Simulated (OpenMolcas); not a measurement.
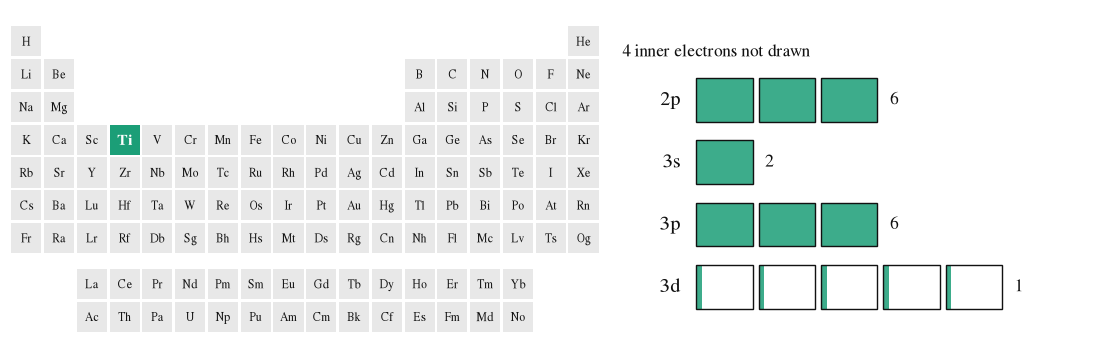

*Left, the place of titanium in the periodic table; right, the outer shells of the leading configuration of the lowest level: a box for each of the 2l + 1 orbitals, shaded by the share of the shell that is filled, with the electron count at the right.*

# Ti³⁺: multiconfigurational calculation

Ti³⁺, among 6 point charges of −1.3 e at 2.06 Å, octahedron (Oh), whose field is part of the energies. Computed at this level: state-averaged SS-CASPT2, IPEA shift 0.25, imaginary shift 0.1 hartree, closed shells 3s 3p correlated, active space 1 electron in the shell 3d, basis ANO-RCC-VDZP, DKH2 scalar Hamiltonian, spin-orbit coupling by RASSI with atomic mean-field integrals (OpenMolcas).

## Summary

- outcome: converged
- energy of the lowest spin-free term: −857.30927 hartree
- energy of the lowest spin-orbit level: −857.30964 hartree
- CASPT2 correlation energy: −0.2088 hartree
- largest spread among components of a term: 17.4 cm⁻¹
- lowest reference weight: 0.961
- hardware: 1 thread of Intel Xeon (Sapphire Rapids), 10 GiB of memory available, shared host

## Remarks

To bear in mind: point charges lack covalency, field too small at true ligand charges.

## The input
```
&GATEWAY
Coord
1

Ti 0.0 0.0 0.0
Basis=ANO-RCC-VDZP
Group=XYZ
NoMove
AngMom=0.0 0.0 0.0
AMFI
XField
3 Angstrom 0
2.060000 0.000000 0.000000 -1.300000
0.000000 2.060000 0.000000 -1.300000
0.000000 0.000000 2.060000 -1.300000
&SEWARD
&RASSCF
FileOrb=start.orb
Symmetry=1
Spin=2
nActEl=1 0 0
Inactive=3 6
Ras2=5 0
CIRoot=5 5 1
SDav=5
CIMx=300
Iter=120 100
PrWF=0.3
OrbListing=Nothing
MaxOrb=0
>>> COPY $Project.JobIph JOB001
&RASSI
NrOfJobIphs=1 5
1 2 3 4 5
IphNames
JOB001
EJob
SpinOrbit
DIPRint=1.0
SOCoupling=1000.0
Subsets=2
Property=9
'ANGMOM' 1 'ANGMOM' 2 'ANGMOM' 3 'MLTPL  1' 1 'MLTPL  1' 2 'MLTPL  1' 3
'AMFI' 1 'AMFI' 2 'AMFI' 3
SOProperty=3
'ANGMOM' 1 'ANGMOM' 2 'ANGMOM' 3
>>> COPY JOB001 $Project.JobIph
&CASPT2
Multistate=5 1 2 3 4 5
NoMult
Frozen=2 3
IPEA=0.25
Imaginary=0.1
MaxIter=60
WThr=0.0 0.3 0.05
PrWF=0.5
NoMix
```

The file start.orb holds starting orbitals from an earlier step. A driver script formed the levels outside the program, from RASSI's spin-orbit matrix and the CASPT2 energies (for multi-state variants, the effective Hamiltonian), averaged over the components of each term or state. The log and the time are those of the CASPT2 step.

Command:
```bash
OMP_NUM_THREADS=1 MOLCAS_MEM=1689 MOLCAS_PROJECT=a pymolcas a.inp > a.log  # once for each step of the input, in one work folder
```

## The program's output (extracts)
```
--- CASPT2 ---
Orbital specifications:
      -----------------------

      Symmetry species                           1   2
                                                ag  au
      Frozen orbitals                            2   3
      Inactive orbitals                          1   3
      Active orbitals                            5   0
      Secondary orbitals                         7  13
      Deleted orbitals                           0   0
      Number of basis functions                 15  19
Type of calculation                        SS-CASPT2
      Fock operator                              state-specific
      IPEA shift                                 0.25
      Real shift                                 0.00
      Imaginary shift                            0.10
      The input orbitals will be transformed to quasi-canonical
Reference energy:        -857.1004698277
      E2 (Non-variational):      -0.2087076131
      Shift correction:          -0.0000860853
      E2 (Variational):          -0.2087936984
      Total energy:            -857.3092635261
      Residual norm:              0.0000008558
      Reference weight:           0.96076
      Contributions to the CASPT2 correlation energy
      Active & Virtual Only:          0.0000000000
      One Inactive Excited:          -0.0398926084
      Two Inactive Excited:          -0.1688150047
Reference energy:        -857.1004698277
      E2 (Non-variational):      -0.2087076834
      Shift correction:          -0.0000860854
      E2 (Variational):          -0.2087937689
      Total energy:            -857.3092635966
      Residual norm:              0.0000008558
      Reference weight:           0.96076
      Contributions to the CASPT2 correlation energy
      Active & Virtual Only:          0.0000000000
      One Inactive Excited:          -0.0398926789
      Two Inactive Excited:          -0.1688150046
::    CASPT2 Root  1     Total energy:   -857.30926353
::    CASPT2 Root  2     Total energy:   -857.30926360
::    CASPT2 Root  3     Total energy:   -857.30927437
::    CASPT2 Root  4     Total energy:   -857.28905613
::    CASPT2 Root  5     Total energy:   -857.28913530
```

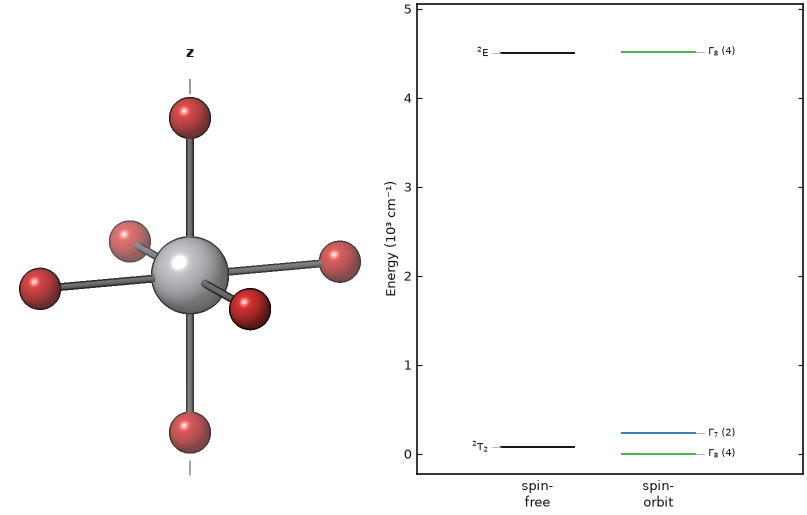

*Ti³⁺ (3d) among 6 point charges of −1.3 e at 2.06 Å, arranged as: octahedron (Oh), with its levels. Labels give the representation in O, Td, D4 or D3 as the site allows (double group for half-integer spin) where it could be assigned and, in brackets, the degeneracy; spin-free states, where drawn, share the zero of the spin-orbit levels.*

The ground level is Γ₈, 4-fold degenerate, 100 % from states of spin multiplicity 2. The next level lies at 229 cm⁻¹ (Γ₇). The lowest spin-free state is ²T₂, from the free-ion D term; of the same spin there follows at 4,430 cm⁻¹ (²E) above it. A ligand-field fit to the spin-free states gives |10Dq| = 4,430 cm⁻¹.

The OpenMolcas run behind this took 0.42 s of wall time on one thread of Intel Xeon Platinum 8488C (Sapphire Rapids). The machine was shared, so the time is rough.
